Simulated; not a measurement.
**H₂S (triplet): one geometry, many settings at distance H1–H2 along a hydrogen transfer = 1.258 Å**

Aim: run H₂S (triplet) at one geometry under a spread of methods and options, and see what each costs and gives.

Computed with an electronic-structure code, Gaussian basis. Level: the settings change from run to run.

7 further runs of the same task are left out: 6 that didn't finish, 1 set aside as unsound or not needed.

### Step 1. The system

The geometry derives from fragments relaxed apart (PBE0/def2-TZVP) and kept rigid, so it is no stationary point. A hydrogen atom is moved between rigid fragments.

3 atoms, charge 0, spin multiplicity 3.

Atoms are counted from 1 here; the program's logs count them from 0.

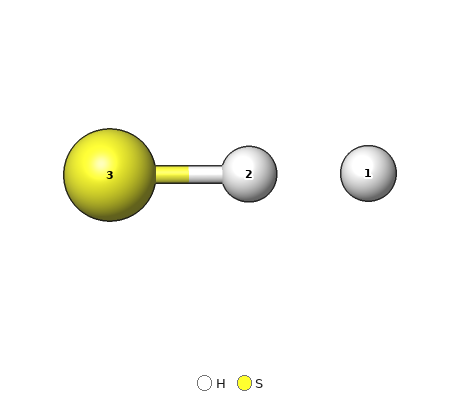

The structure; hydrogen white, sulfur yellow; atoms are numbered from 1 in the order of the file.

### Step 2. MRCISD+Q(relaxed)(2,8)/6-31G

The input, in.yaml:

```yaml
crystal:
  periodic: [false, false, false]
  atoms:
    - {symbol: H, position_ang: [0.000000, 0.000000, -1.327000]}
    - {symbol: H, position_ang: [0.000000, 0.000000, -0.069000]}
    - {symbol: S, position_ang: [0.000000, 0.000000, 1.396000]}
basis:
  gaussian: {orbitals: 6-31G}
magnetization: {spin_polarized: false, initial_magnetization: 2}
correlation: {method: fic_mrcisd_q_relaxed, electrons: all, active_space: {window: {electrons: 2, orbitals: 8}}}
accuracy: high
```

The run is started by

```bash
$ dft run in.yaml --threads 1 --pin off --events-out ev --progress --plain --max-ram 2393MiB
```

The program printed, cut to the lines that bear on the results:

```text
Functional definition: HF
  name "HF"
  cite "Fock, Z. Phys. 61, 126 (1930) doi:10.1007/BF01340294"
  parent pbe
[...]
332 factors; integrals over basis functions are off by at most 5.7e-9 eV
[...]
mean field -10844.39253807 eV, -398.5240751809 hartree, gradient 5.7e-8 eV, S^2 2.000000; 5 other end points of the search recorded, 0 dependent functions left out
reference -10844.39253807 eV, -398.5240751809 hartree; 10, 8 occupied and 7, 9 virtual orbitals, 332 factors
state -10844.40722906 eV, -398.5246150646 hartree
contracted CI cycle   1: correlation -0.00000000 eV, -0.0000000000 hartree, residual 9.85e0 eV
contracted CI cycle   2: correlation -1.51678710 eV, -0.0557408977 hartree, residual 2.57e0 eV
contracted CI cycle   3: correlation -1.63659427 eV, -0.0601437301 hartree, residual 7.32e-1 eV
contracted CI cycle   4: correlation -1.65099649 eV, -0.0606730019 hartree, residual 2.39e-1 eV
contracted CI cycle   5: correlation -1.65262659 eV, -0.0607329069 hartree, residual 8.33e-2 eV
contracted CI cycle   6: correlation -1.65280090 eV, -0.0607393127 hartree, residual 3.44e-2 eV
contracted CI cycle   7: correlation -1.65282318 eV, -0.0607401315 hartree, residual 1.14e-2 eV
contracted CI cycle   8: correlation -1.65282635 eV, -0.0607402481 hartree, residual 4.64e-3 eV
contracted CI cycle   9: correlation -1.65282673 eV, -0.0607402621 hartree, residual 1.36e-3 eV
contracted CI cycle  10: correlation -1.65282677 eV, -0.0607402634 hartree, residual 3.63e-4 eV
contracted CI cycle  11: correlation -1.65282677 eV, -0.0607402635 hartree, residual 1.13e-4 eV
contracted CI cycle  12: correlation -1.65282677 eV, -0.0607402635 hartree, residual 3.05e-5 eV
contracted CI cycle  13: correlation -1.65282677 eV, -0.0607402635 hartree, residual 6.99e-6 eV
state -10844.40722906 eV, -398.5246150646 hartree; corrected -10846.14697564 eV, -398.5885495722 hartree
WARN: 4 active orbitals are nearly empty or full. The corrections depend on them more than the energy does, and are more stable in an active space without them
Total energy: -10846.14697564 eV, -398.5885495722 hartree
```

Wall time 1.9 s (1 thread of Arm Neoverse V1, shared host).

From the report: 20 determinants; active occupations 1.00, 1.00, 0.00, 0.00, 0.00, 0.00, 0.00, 0.00. The report marks this result as in doubt.

### Step 3. CCSDT(Q) on ROHF/def2-mTZVP

The input, in.yaml:

```yaml
crystal:
  periodic: [false, false, false]
  atoms:
    - {symbol: H, position_ang: [0.000000, 0.000000, -1.327000]}
    - {symbol: H, position_ang: [0.000000, 0.000000, -0.069000]}
    - {symbol: S, position_ang: [0.000000, 0.000000, 1.396000]}
basis:
  gaussian: {orbitals: def2-mTZVP, fitting: {mean_field: def2-universal-jkfit}}
magnetization: {spin_polarized: false, initial_magnetization: 2}
correlation: {method: ccsdt_q, electrons: valence}
```

Launched as before.

The program printed, cut to the lines that bear on the results:

```text
Functional definition: HF
  name "HF"
  cite "Fock, Z. Phys. 61, 126 (1930) doi:10.1007/BF01340294"
  parent pbe
[...]
164 factors; integrals over basis functions are off by at most 9.4e-1 eV
[...]
mean field -10845.48057373 eV, -398.5640597537 hartree, gradient 7.8e-7 eV, S^2 2.000000; 5 other end points of the search recorded, 0 dependent functions left out
[...]
determinant -10845.48057373 eV, -398.5640597537 hartree, with singles and doubles -10849.36141601 eV, -398.7066780772 hartree
determinant -10843.49076847 eV, -398.4909357593 hartree, with singles and doubles -10847.36203592 eV, -398.6332022138 hartree
5 core orbitals not correlated: weight in the atoms' cores, before any rotation towards them, 1.000 or more for the frozen orbitals, at most 0.000 for the correlated occupied ones
reference -10845.48057373 eV, -398.5640597537 hartree; 5, 3 occupied and 18, 20 virtual orbitals, 164 factors
second order -3.09940808 eV of doubles, -0.12223814 eV of singles
cycle   1  -3.67895534 eV  change   -4.5e-1 eV  update   5.7e-2
[...]
cycle  15  -3.98152672 eV  change   -2.5e-7 eV  update   2.4e-7
perturbative correction -0.00400050 eV, -0.0001470156 hartree
Total energy: -10849.46610094 eV, -398.7105251775 hartree
```

It took 3.9 s on 1 thread of Arm Neoverse V1, shared host.

From the report: correlation -3.9855 eV; T1 0.033; largest double amplitude 0.08.

### Step 4. NEVPT4(SD)(2,4)/cc-pVDZ

The input, in.yaml:

```yaml
crystal:
  periodic: [false, false, false]
  atoms:
    - {symbol: H, position_ang: [0.000000, 0.000000, -1.327000]}
    - {symbol: H, position_ang: [0.000000, 0.000000, -0.069000]}
    - {symbol: S, position_ang: [0.000000, 0.000000, 1.396000]}
basis:
  gaussian: {orbitals: cc-pVDZ}
magnetization: {spin_polarized: false, initial_magnetization: 2}
correlation: {method: fic_nevpt4_sd, electrons: outside_noble_gas, active_space: {window: {electrons: 2, orbitals: 4}}}
accuracy: high
```

Same command.

The program printed:

```text
Functional definition: HF
  name "HF"
  cite "Fock, Z. Phys. 61, 126 (1930) doi:10.1007/BF01340294"
  parent pbe
  exchange = exact_x
  correlation = 0
501 factors; integrals over basis functions are off by at most 3.3e-9 eV
mean field evaluation 1: about -10844.8867 eV, gradient 7.1e0 eV
mean field evaluation 2: about -10844.8936 eV, gradient 7.1e0 eV
mean field evaluation 4: about -10845.4497 eV, gradient 1.5e0 eV
mean field evaluation 8: about -10845.5078 eV, gradient 1.3e-1 eV
mean field evaluation 16: about -10845.4715 eV, gradient 2.9e0 eV
mean field evaluation 32: about -10845.5079 eV, gradient 2.5e-6 eV
mean field -10845.50789596 eV, -398.5650638271 hartree, gradient 9.2e-8 eV, S^2 2.000000; 5 other end points of the search recorded, 0 dependent functions left out
reference -10845.50789596 eV, -398.5650638271 hartree; 10, 8 occupied and 18, 20 virtual orbitals, 501 factors
state -10845.52841472 eV, -398.5658178777 hartree
state -10845.52841472 eV, -398.5658178777 hartree; corrected -10849.60854968 eV, -398.7157600721 hartree
Total energy: -10849.60854968 eV, -398.7157600721 hartree
```

Run time: 1.6 s. Hardware: 1 thread of Arm Neoverse V1, shared host.

From the report: 8 determinants; active occupations 1.00, 1.00, 0.00, 0.00.

### Step 5. CCSDT(Q) on ROHF/6-31G

The input, in.yaml:

```yaml
crystal:
  periodic: [false, false, false]
  atoms:
    - {symbol: H, position_ang: [0.000000, 0.000000, -1.327000]}
    - {symbol: H, position_ang: [0.000000, 0.000000, -0.069000]}
    - {symbol: S, position_ang: [0.000000, 0.000000, 1.396000]}
basis:
  gaussian: {orbitals: 6-31G}
magnetization: {spin_polarized: false, initial_magnetization: 2}
correlation: {method: ccsdt_q, electrons: all, diis_vectors: 1}
scf: {lower_state_search: off}
```

Launched as before.

The program printed, cut to the lines that bear on the results:

```text
Functional definition: HF
  name "HF"
  cite "Fock, Z. Phys. 61, 126 (1930) doi:10.1007/BF01340294"
  parent pbe
[...]
324 factors; integrals over basis functions are off by at most 5.6e-8 eV
[...]
mean field -10844.39253807 eV, -398.5240751808 hartree, gradient 2.0e-6 eV, S^2 2.000000; 0 other end points of the search recorded, 0 dependent functions left out
reference -10844.39253807 eV, -398.5240751808 hartree; 10, 8 occupied and 7, 9 virtual orbitals, 324 factors
second order -1.23235278 eV of doubles, -0.07141032 eV of singles
cycle   1  -1.54926493 eV  change   -2.4e-1 eV  update   5.0e-2
[...]
cycle  19  -1.73112325 eV  change   -6.5e-7 eV  update   8.4e-7
perturbative correction -0.00067643 eV, -0.0000248582 hartree
Total energy: -10846.12433775 eV, -398.5877176452 hartree
Checks for a lower state left out: stability, starts, cluster_reference, orbital_swaps, neighbouring_geometries, increment
```

Wall time 7.5 s (1 thread of Arm Neoverse V1, shared host); peak memory 0.28 GiB.

From the report: correlation -1.7318 eV; T1 0.021; largest double amplitude 0.10.

### Step 6. The runs in one table

 † marks a result that the program doubts.

```csv
level,correlated,functions,energy (eV),time
"MRCISD+Q(relaxed)(2,8)/6-31G †",all,17,-10846.1470,1.9 s
CCSDT(Q) on ROHF/def2-mTZVP,valence,28,-10849.4661,3.9 s
"NEVPT4(SD)(2,4)/cc-pVDZ",outside noble gas,28,-10849.6085,1.6 s
CCSDT(Q) on ROHF/6-31G,all,17,-10846.1243,7.5 s
```

### Step 7. Outcome

| quantity | value |
| --- | --- |
| runs | 4 |
| quickest | NEVPT4(SD)(2,4)/cc-pVDZ, 1.6 s |
| slowest | CCSDT(Q) on ROHF/6-31G, 7.5 s |

Total energies in different bases, with other cores or another treatment of relativity can't be set against each other. CCSDT(Q) on ROHF/6-31G took 5 times as long as NEVPT4(SD)(2,4)/cc-pVDZ; the jobs differ in more than the method.
